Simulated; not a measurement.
# TiGe3O: what a guessed cell relaxes into, part 2 of 2

Aim: relax a trial structure of TiGe3O and see where it ends.

DFT PBE, scalar-relativistic, plane waves, PAW.

## 3. Full relaxation

Input file input.yaml:

```yaml
crystal:
  lattice:
    - [4.35765064, 0.0, 0.0]
    - [0.0, 4.35765064, 0.0]
    - [0.0, 0.0, 4.35765064]
  atoms:
    - { symbol: Ti, position: [0.0, 0.0, 0.0] }
    - { symbol: Ge, position: [0.0, 0.5, 0.5] }
    - { symbol: Ge, position: [0.5, 0.0, 0.5] }
    - { symbol: Ge, position: [0.5, 0.5, 0.0] }
    - { symbol: O, position: [0.5, 0.5, 0.5] }
basis:
  ecutwfc: 420
kpoints:
  mp_grid: { grid: [10, 10, 10] }
hamiltonian:
  xc: pbe
scf:
  occupations: { method: gaussian, width: 0.1 }
output:
  forces: true
  stress: true
  eigenvalues: true
  write_density: true
  write_potential: true
  elf: true
  volumetric_format: npy
relax:
  adjacent_minimum: "off"
  f_tol: 0.01
  max_steps: 80
  cell: { stress_tol: 0.05 }
```

Run with:

```bash
dft run input.yaml --threads 1 --pin off --max-ram 2048MiB --backend cpu --events-out ev --progress --plain --runs-dir out
```

Standard output:

```text
Warning: RAYON_NUM_THREADS=1 ignored (pool sized by the plan → 1); use --threads N
Engine: dft, aarch64-unknown-linux-gnu
Pseudopotentials: kind: paw
Pseudopotential: Ti, paw, valence charge 12, recommended cutoff 420 eV (normal), Ti.paw
Pseudopotential: Ge, paw, valence charge 14, recommended cutoff 420 eV (normal), Ge.paw
Pseudopotential: O, paw, valence charge 6, recommended cutoff 420 eV (normal), O.paw
Functional definition: PBE
  parameter kappa = 0.804
  parameter beta = 0.06672455060314922
  exchange = pbe_x(kappa = kappa, mu = beta*pi^2/3)
  correlation = pbe_c(beta = beta)
Crystal: 5 atoms, lattice volume = 82.748 Å³
Basis set: ecut = 420 eV, 1647 PW (Γ), exchange–correlation on 60×60×60 points (8 copies of the dense FFT grid, shifted against one another)
Bands: 36, of which v1, the nominal top of the filled ones, is band 30 counted from 1 (29 counted from 0)
Symmetry: 48 space group operations
Space group: Pm-3m (ITA 221), of the structure as read, at distance tolerance 4.4e-5 Å
k-points: 56 of 1000
Non-local potential: Ti, projectors of the file, l = 0: 3, l = 1: 2, l = 2: 3, l = 3: 1
Non-local potential: Ge, projectors of the file, l = 0: 2, l = 1: 2, l = 2: 3, l = 3: 1
Non-local potential: O, projectors of the file, l = 0: 2, l = 1: 2, l = 2: 1
PAW form: soft (Blöchl's): semilocal exchange-correlation on the pseudo side does not see the compensation charge
PAW one-centre angular grid: Ti, 590 points (default); XC on 64 Gauss nodes
PAW one-centre angular grid: Ge, 590 points (default); XC on 64 Gauss nodes
PAW one-centre angular grid: O, 110 points (default); XC on 64 Gauss nodes
Initial density: superposition of atomic densities (neutral atoms: chi_scale 0, normalization atom), corrected by the library's trained network
Initial wavefunctions: pseudopotential atomic-orbital guess
Functional: x = pbe(κ = 0.804, μ = 0.2195149727645171), c = pbe(β = 0.06672455060314922)
SCF iter   1: F=—  HF=-15950.003860 eV  |F-HF|=—  |Δ(HF+E_count)|=         —  Δρ=1.12e-2  dr2=2.06e-1  ethr=1.77e-3  ⟨swp⟩=5.8  Hψ=7900  notcnv=0
preconditioner: auto → Kerker (q_TF=auto, 2.586 Å⁻¹)  [metal: Δε(μ)=0.015 eV  Ē_g=18.133 eV  σ=0.100 eV  W_gap=0.08  n_scr=26 (ndim 8)  ℏωp=29.4 eV  f_vac=0.000  D(μ)=4.04/eV (n_scr^D=32)]
SCF iter   2: F=—  HF=-15949.992572 eV  |F-HF|=—  |Δ(HF+E_count)|=   1.13e-2  Δρ=5.72e-3  dr2=6.19e-2  ethr=3.44e-4  ⟨swp⟩=1.2  Hψ=2475  notcnv=0
SCF iter   3: F=—  HF=-15949.987405 eV  |F-HF|=—  |Δ(HF+E_count)|=   5.17e-3  Δρ=1.05e-3  dr2=2.23e-3  ethr=1.03e-4  ⟨swp⟩=1.6  Hψ=2038  notcnv=0  defer=1
SCF iter   4: F=—  HF=-15949.987102 eV  |F-HF|=—  |Δ(HF+E_count)|=   3.03e-4  Δρ=3.93e-4  dr2=1.58e-4  ethr=3.72e-6  ⟨swp⟩=2.0  Hψ=3254  notcnv=0  defer=1
SCF iter   5: F=—  HF=-15949.987039 eV  |F-HF|=—  |Δ(HF+E_count)|=   6.28e-5  Δρ=1.70e-4  dr2=2.00e-5  ethr=2.64e-7  ⟨swp⟩=2.0  Hψ=3422  notcnv=0  defer=1
SCF iter   6: F=—  HF=-15949.987151 eV  |F-HF|=—  |Δ(HF+E_count)|=   1.12e-4  Δρ=4.96e-5  dr2=2.42e-6  ethr=3.33e-8  ⟨swp⟩=2.0  Hψ=3444  notcnv=0  defer=1
SCF iter   7: F=—  HF=-15949.987151 eV  |F-HF|=—  |Δ(HF+E_count)|=   6.80e-8  Δρ=1.70e-5  dr2=3.44e-7  ethr=4.03e-9  ⟨swp⟩=2.0  Hψ=2486  notcnv=0  defer=1
SCF iter   8: F=-15949.987151 eV  HF=-15949.987151 eV  |F-HF|=5.09e-9  |Δ(HF+E_count)|=   1.42e-8  Δρ=4.39e-6  dr2=2.19e-8  ethr=1.67e-10  ⟨swp⟩=9.0  Hψ=10965  notcnv=0
SCF 1 converged in 8 iterations: F = -15949.987151 eV  dr2 = 2.19e-8
relax step   1: F+E_penalty+E_count = -15949.98715097 eV  Δ(F+E_penalty+E_count) = +0.000e0 eV  max|allowed force component| = 3.376e-29 eV/Å  Δτ_max = 0.0000 Å  P = -2.885 GPa  Ω = 82.748 Å³  (8 SCF iters, dr2 threshold 1.00e-7 eV, accepted)
Crystal: 5 atoms, lattice volume = 80.164 Å³
Basis set: ecut = 420 eV, 1551 PW (Γ), exchange–correlation on 60×60×60 points (8 copies of the dense FFT grid, shifted against one another)
Initial density: handed on by an earlier stage of this run
Initial wavefunctions: those handed on with the density
iter 1 solved again at ethr=7.32e-5 eV; its pass at ethr=3.10e-3 eV (dr2=4.39e-2 eV) is discarded
SCF iter   1: F=—  HF=-15950.020755 eV  |F-HF|=—  |Δ(HF+E_count)|=         —  Δρ=4.41e-3  dr2=4.37e-2  ethr=7.32e-5  ⟨swp⟩=1.0  Hψ=9008  notcnv=0
preconditioner: auto → Kerker (q_TF=auto, 2.600 Å⁻¹)  [metal: Δε(μ)=0.014 eV  Ē_g=18.331 eV  σ=0.100 eV  W_gap=0.08  n_scr=26 (ndim 8)  ℏωp=29.9 eV  f_vac=0.000  D(μ)=3.82/eV (n_scr^D=32)]
SCF iter   2: F=—  HF=-15950.017900 eV  |F-HF|=—  |Δ(HF+E_count)|=   2.85e-3  Δρ=2.53e-3  dr2=1.66e-2  ethr=7.28e-5  ⟨swp⟩=1.0  Hψ=2016  notcnv=0
SCF iter   3: F=—  HF=-15950.015634 eV  |F-HF|=—  |Δ(HF+E_count)|=   2.27e-3  Δρ=5.11e-4  dr2=5.73e-4  ethr=2.76e-5  ⟨swp⟩=1.5  Hψ=2089  notcnv=0
SCF iter   4: F=—  HF=-15950.015505 eV  |F-HF|=—  |Δ(HF+E_count)|=   1.29e-4  Δρ=2.14e-4  dr2=4.08e-5  ethr=9.55e-7  ⟨swp⟩=2.2  Hψ=3317  notcnv=0
SCF iter   5: F=—  HF=-15950.015535 eV  |F-HF|=—  |Δ(HF+E_count)|=   2.98e-5  Δρ=7.73e-5  dr2=4.47e-6  ethr=6.80e-8  ⟨swp⟩=2.0  Hψ=3473  notcnv=0
SCF iter   6: F=—  HF=-15950.015533 eV  |F-HF|=—  |Δ(HF+E_count)|=   1.25e-6  Δρ=2.67e-5  dr2=5.26e-7  ethr=8.33e-10  ⟨swp⟩=9.5  Hψ=15459  notcnv=0
SCF iter   7: F=-15950.015533 eV  HF=-15950.015533 eV  |F-HF|=3.82e-9  |Δ(HF+E_count)|=   5.82e-8  Δρ=8.28e-6  dr2=4.64e-8  ethr=8.33e-10  ⟨swp⟩=8.2  Hψ=12119  notcnv=0
SCF 2 converged in 7 iterations: F = -15950.015533 eV  dr2 = 4.64e-8
relax step   2: F+E_penalty+E_count = -15950.01553332 eV  Δ(F+E_penalty+E_count) = -2.838e-2 eV  max|allowed force component| = 1.557e-29 eV/Å  Δτ_max = 0.0000 Å  P = -0.227 GPa  Ω = 80.164 Å³  energy of the carried Pulay correction = +2.690e-3 eV  (7 SCF iters, dr2 threshold 5.00e-7 eV, accepted)
Crystal: 5 atoms, lattice volume = 79.951 Å³
iter 1 solved again at ethr=5.48e-7 eV; its pass at ethr=3.10e-3 eV (dr2=3.29e-4 eV) is discarded
SCF iter   1: F=—  HF=-15950.015882 eV  |F-HF|=—  |Δ(HF+E_count)|=         —  Δρ=3.77e-4  dr2=3.14e-4  ethr=5.48e-7  ⟨swp⟩=1.0  Hψ=6943  notcnv=0
preconditioner: auto → Kerker (q_TF=auto, 2.601 Å⁻¹)  [metal: Δε(μ)=0.013 eV  Ē_g=18.400 eV  σ=0.100 eV  W_gap=0.07  n_scr=26 (ndim 8)  ℏωp=29.9 eV  f_vac=0.000  D(μ)=3.71/eV (n_scr^D=26)]
SCF iter   2: F=—  HF=-15950.015863 eV  |F-HF|=—  |Δ(HF+E_count)|=   1.83e-5  Δρ=2.13e-4  dr2=1.17e-4  ethr=5.24e-7  ⟨swp⟩=1.0  Hψ=2016  notcnv=0
SCF iter   3: F=—  HF=-15950.015903 eV  |F-HF|=—  |Δ(HF+E_count)|=   3.93e-5  Δρ=4.19e-5  dr2=4.01e-6  ethr=1.95e-7  ⟨swp⟩=1.5  Hψ=2098  notcnv=0
SCF iter   4: F=—  HF=-15950.015902 eV  |F-HF|=—  |Δ(HF+E_count)|=   9.84e-7  Δρ=1.69e-5  dr2=2.59e-7  ethr=6.68e-9  ⟨swp⟩=2.2  Hψ=2727  notcnv=0
iter 5 did not close the SCF: its close was put off for the readings that it lacked (scf_convergence_deferred on its scf_iter line)
SCF iter   5: F=-15950.015902 eV  HF=-15950.015902 eV  |F-HF|=3.65e-8  |Δ(HF+E_count)|=   1.04e-7  Δρ=5.18e-6  dr2=1.92e-8  ethr=4.31e-10  ⟨swp⟩=2.0  Hψ=3472  notcnv=0
SCF iter   6: F=-15950.015902 eV  HF=-15950.015902 eV  |F-HF|=4.84e-10  |Δ(HF+E_count)|=   1.61e-8  Δρ=2.17e-6  dr2=2.98e-9  ethr=3.20e-11  ⟨swp⟩=4.8  Hψ=10921  notcnv=0
SCF 3 converged in 6 iterations: F = -15950.015902 eV  dr2 = 2.98e-9
relax step   3: F+E_penalty+E_count = -15950.01590163 eV  Δ(F+E_penalty+E_count) = -3.683e-4 eV  max|allowed force component| = 5.180e-30 eV/Å  Δτ_max = 0.0000 Å  P = +0.013 GPa  Ω = 79.951 Å³  energy of the carried Pulay correction = +2.916e-3 eV  (6 SCF iters, dr2 threshold 1.29e-7 eV, accepted)
Initial wavefunctions: pseudopotential atomic-orbital guess (no wavefunctions were taken with the density)
iter 1 solved again at ethr=4.47e-8 eV; its pass at ethr=3.10e-3 eV (dr2=2.68e-5 eV) is discarded
SCF iter   1: F=—  HF=-15950.013302 eV  |F-HF|=—  |Δ(HF+E_count)|=         —  Δρ=1.30e-4  dr2=2.13e-6  ethr=4.47e-8  ⟨swp⟩=2.9  Hψ=11767  notcnv=0
preconditioner: auto → Kerker (q_TF=auto, 2.601 Å⁻¹)  [metal: Δε(μ)=0.010 eV  Ē_g=18.405 eV  σ=0.100 eV  W_gap=0.06  n_scr=26 (ndim 8)  ℏωp=29.9 eV  f_vac=0.000  D(μ)=3.70/eV (n_scr^D=26)]
SCF iter   2: F=—  HF=-15950.013362 eV  |F-HF|=—  |Δ(HF+E_count)|=   6.01e-5  Δρ=6.43e-5  dr2=5.41e-7  ethr=3.55e-9  ⟨swp⟩=2.0  Hψ=3444  notcnv=0
SCF iter   3: F=—  HF=-15950.013362 eV  |F-HF|=—  |Δ(HF+E_count)|=   7.22e-7  Δρ=1.90e-5  dr2=6.26e-8  ethr=9.02e-10  ⟨swp⟩=2.0  Hψ=2493  notcnv=0
SCF iter   4: F=—  HF=-15950.013362 eV  |F-HF|=—  |Δ(HF+E_count)|=   5.26e-8  Δρ=2.86e-6  dr2=3.74e-9  ethr=1.04e-10  ⟨swp⟩=2.0  Hψ=3418  notcnv=0
SCF iter   5: F=—  HF=-15950.013362 eV  |F-HF|=—  |Δ(HF+E_count)|=   2.22e-9  Δρ=8.33e-7  dr2=4.87e-10  ethr=6.23e-12  ⟨swp⟩=2.0  Hψ=3460  notcnv=0
SCF iter   6: F=-15950.013362 eV  HF=-15950.013362 eV  |F-HF|=1.46e-11  |Δ(HF+E_count)|=  7.82e-11  Δρ=1.44e-7  dr2=2.45e-11  ethr=1.00e-12  ⟨swp⟩=4.1  Hψ=9231  notcnv=0
SCF 4 converged in 6 iterations: F = -15950.013362 eV  dr2 = 2.45e-11
relax step   4: F+E_penalty+E_count = -15950.01336250 eV  Δ(F+E_penalty+E_count) = +2.539e-3 eV  max|allowed force component| = 7.889e-30 eV/Å  Δτ_max = 0.0000 Å  P = -0.029 GPa  Ω = 79.951 Å³  stress off target by 2.93e-2 GPa  SCF on the basis re-selected at this cell (its energy is not comparable with the rows above)  (6 SCF iters)
basis re-selected at this cell: Δ(F+E_penalty+E_count) = +2.539e-3 eV, ΔP = -0.043 GPa vs the last step (what re-selecting the basis moved, of the pressure what is left beyond the Pulay correction that the steps carried, after the strain that the cell walked since its last selection, with what the two solves' SCF thresholds leave and, on support functions, any second-order correction that the steps lacked; it is no measure of the basis error at this ecutwfc). This SCF's stress stands 2.93e-2 GPa from its target on what of the cell is left free (relax.cell.stress_tol is 5.00e-2 GPa) and its largest allowed force component is 7.89e-30 eV/Å (relax.f_tol is 1.00e-2 eV/Å): within both
SCF converged after 6 iterations
Free energy (F): -15950.013362 eV
Harris-Foulkes:  -15950.013362 eV  (|F-HF|=1.46e-11)
Internal energy: -15949.994861 eV  (E = F + TS)
E sigma→0 (E₀):  -15950.004112 eV
Entropy (-TS):   -0.018501 eV (-3.700 meV/atom)
Fermi energy:    11.735497 eV
--- Per-component energies (eV) ---
  E_band       = -489.656576
  E_kinetic    = 778.280108
  E_local      = -7640.657649  (includes V_loc(G=0)·N_el)
  E_nonlocal   = 1305.879255
  E_hartree    = 3302.876722
  E_xc         = -397.439178
  E_vxc        = -409.088437  (∫ρ·V_xc dr)
  E_paw        = -7257.120420  (= ΣΔE_a)
  E_vpaw       = -1129.826729  (= ΣTr[D̂ρ^β])
  E_aug_tail   = 0.003319  (compensation charges beyond the density's cutoff)
  E_ewald      = -6041.817018
  E_smearing   = -0.018501  (= −TS)
  E_closure    = -0.000000  (closes the sum)
  Σ components = -15950.013362   (vs F -15950.013362, Δ=0.00e0)
--- Forces (eV/Å), atoms counted from 1 ---
  atom   1  Ti     0.00000000     0.00000000    -0.00000000
  atom   2  Ge    -0.00000000     0.00000000     0.00000000
  atom   3  Ge     0.00000000    -0.00000000    -0.00000000
  atom   4  Ge     0.00000000     0.00000000    -0.00000000
  atom   5  O      0.00000000    -0.00000000     0.00000000
  max |Σ_I F_I| component: 8.68e-30 eV/Å
--- Stress (GPa, compression-positive) ---
       -0.029264      -0.000000       0.000000
       -0.000000      -0.029264      -0.000000
        0.000000      -0.000000      -0.029264
  P = ⅓ Tr σ = -0.0293 GPa (-0.293 kbar)
--- Band table (eV; the first three rows and the last of 56) ---
  k-point 0: bands = ["-45.8683", "-22.1078", "-22.1078", "-22.1078", "-13.2667", "-13.0429", "-13.0429", "-13.0429", "-12.9904", "-12.9904", "-12.9215", "-12.9215", "-12.9215", "-12.9027", "-12.9027", "-12.8834", "-12.8834", "-12.8834", "-12.8340", "-8.2344", "1.9067", "4.4392", "4.4392", "4.4392", "5.6432", "5.6432", "11.5832", "11.5832", "11.5832", "11.9555", "11.9555", "11.9555", "12.4506", "12.4506", "14.0865", "14.0865"]
  k-point 1: bands = ["-45.8683", "-22.1084", "-22.1078", "-22.1078", "-13.2595", "-13.0427", "-13.0401", "-13.0401", "-12.9931", "-12.9903", "-12.9246", "-12.9246", "-12.9215", "-12.9025", "-12.9012", "-12.8836", "-12.8834", "-12.8834", "-12.8353", "-8.2330", "1.8518", "4.0297", "4.4621", "4.4621", "5.6914", "6.2636", "11.3882", "11.4532", "11.4532", "11.9260", "11.9260", "11.9644", "12.0300", "12.4976", "14.1916", "14.1916"]
  k-point 2: bands = ["-45.8683", "-22.1099", "-22.1078", "-22.1078", "-13.2396", "-13.0422", "-13.0319", "-13.0319", "-13.0010", "-12.9901", "-12.9337", "-12.9337", "-12.9215", "-12.9018", "-12.8968", "-12.8841", "-12.8833", "-12.8833", "-12.8392", "-8.2294", "1.6762", "3.5721", "4.5238", "4.5238", "5.8276", "7.3105", "11.0182", "11.2099", "11.2099", "11.2551", "11.7550", "11.7550", "11.9881", "12.6308", "14.4906", "14.4906"]
  k-point 55: bands = ["-45.8678", "-22.1121", "-22.1121", "-22.1121", "-13.0539", "-13.0539", "-13.0539", "-12.9812", "-12.9812", "-12.9812", "-12.9810", "-12.9810", "-12.9810", "-12.9170", "-12.8708", "-12.8708", "-12.8608", "-12.8608", "-12.8608", "-8.2548", "2.0674", "2.0674", "2.0674", "7.5381", "7.5381", "7.5381", "9.7864", "9.7864", "9.7864", "12.0788", "12.1614", "12.5620", "12.5620", "13.3470", "13.3470", "13.3470"]
--- Relaxed structure (3 steps of the walk, 3 accepted, 1 SCFs on fresh bases) ---
  F+E_penalty+E_count = -15950.01336250 eV   max|allowed force component| = 7.889e-30 eV/Å   (the final SCF, on the basis selected at the relaxed cell)
  cell:  # Å, volume = 79.9510 Å³
    - [4.307988836918843, 3.7314892672502695e-34, 5.135813185032629e-34]
    - [3.7314892672502695e-34, 4.307988836918843, 0.0]
    - [8.9876730738071e-34, 0.0, 4.307988836918843]
  atoms:
    - { symbol: Ti, position: [-5.8928693570182806e-36, -3.1766248877785886e-36, -3.8671955155600526e-36] }
    - { symbol: Ge, position: [-5.8928693570417515e-36, 0.5, 0.5] }
    - { symbol: Ge, position: [0.5, 2.762282511426529e-37, 0.5] }
    - { symbol: Ge, position: [0.5, 0.5, 2.5781303437086475e-36] }
    - { symbol: O, position: [0.5, 0.5, 0.5] }
```

It took 38 s on 1 thread of Arm Neoverse V2, shared host; peak memory 0.44 GiB.

Relaxation path:

```csv
step,energy from step 1 (eV/cell),largest force component (eV/Å),pressure (GPa),volume (Å³)
1,0.0000,0.0000,-2.88,82.75
2,-0.0284,0.0000,-0.23,80.16
3,-0.0288,0.0000,0.01,79.95
4,-0.0262,0.0000,-0.03,79.95
```

Step 1 is the start. Step 4 repeats the geometry before it on a plane-wave basis chosen anew for that cell, so its energy need not be comparable with the rows above.

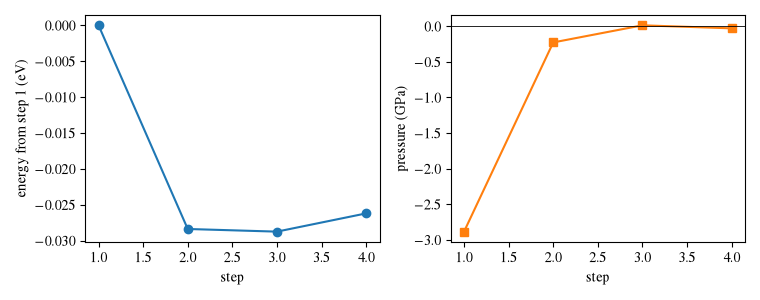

Energy and pressure along the relaxation.

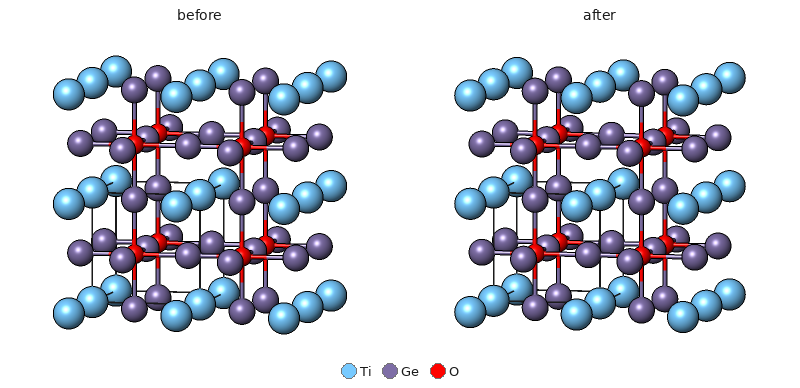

The structure before (left) and after (right) the relaxation, drawn at the same scale. The change is too small to see at this scale.

|  | before | after | change |
| --- | --- | --- | --- |
| a (Å) | 4.358 | 4.308 | -1.1 % |
| b (Å) | 4.358 | 4.308 | -1.1 % |
| c (Å) | 4.358 | 4.308 | -1.1 % |
| volume (Å³/atom) | 16.55 | 15.99 | -3.4 % |
| shortest distance (Å) | 2.179 | 2.154 | -1.1 % |
| space group (0.01 Å) | Pm-3m | Pm-3m | same |

The run keeps the 48 symmetry operations of the start, so it could not have lowered the symmetry.

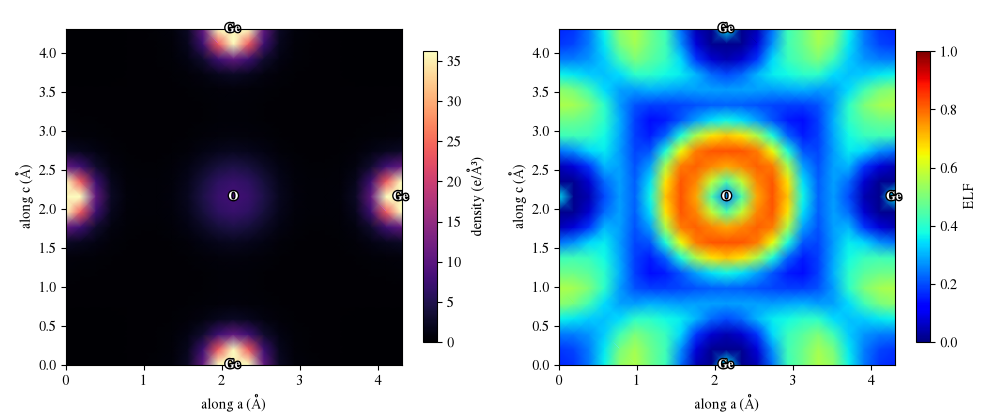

Density (left) and ELF (right) in a lattice plane of the grid's cell (edges 4.31 and 4.31 Å, at 0.500 of the third edge), which holds Ge and O. Only atoms in the plane are labelled; the density scale stops at 36.19 e/Å³. Both are smooth fields of the valence electrons: close to the nuclei they are not physical.

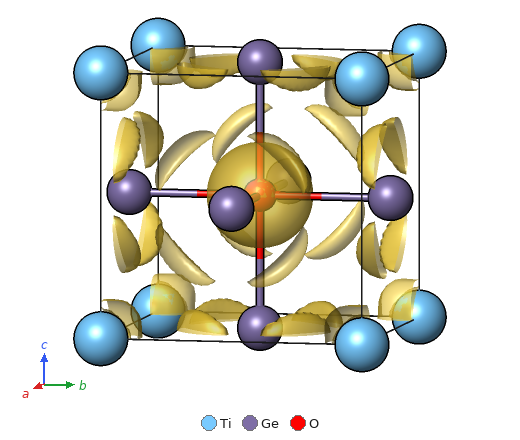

Surface of ELF = 0.58, drawn in one cell.

The highest ELF values outside the cores: 0.82 in the shell around O, 0.6 Å from O; 0.64 on the Ge–Ti line, 1.3 Å from Ge.

## 4. Summary of results

What follows sums up all 2 parts. Changes of volume or cell count from the first structure of part 1.

```
                                                              quantity                                                                      value
                                symmetry at the end (tolerance 0.05 Å)                                                space group Pm-3m (No. 221)
                                                     conventional cell  a = 4.308 Å, b = 4.308 Å, c = 4.308 Å, α = 90.00°, β = 90.00°, γ = 90.00°
                                                                volume                                                              15.99 Å³/atom
energy over the elements (uncorrected; H, N, O, F and Cl as molecules)                                                              -0.09 eV/atom
                                                       gap on the mesh                                                               none (metal)
```

**Reading.** The space group Pm-3m (No. 221) is kept, and the volume per atom shrinks by 3.4 % from the first guess. A negative formation energy is needed for stability but isn't enough; other structures and compounds were not set against it here. No finished test with a distortion of lower symmetry is shown, so the end may be a saddle point. A spin-polarised run here lost its starting moments, which speaks against magnetism, though one start doesn't rule it out. Other magnetic orders were not searched.
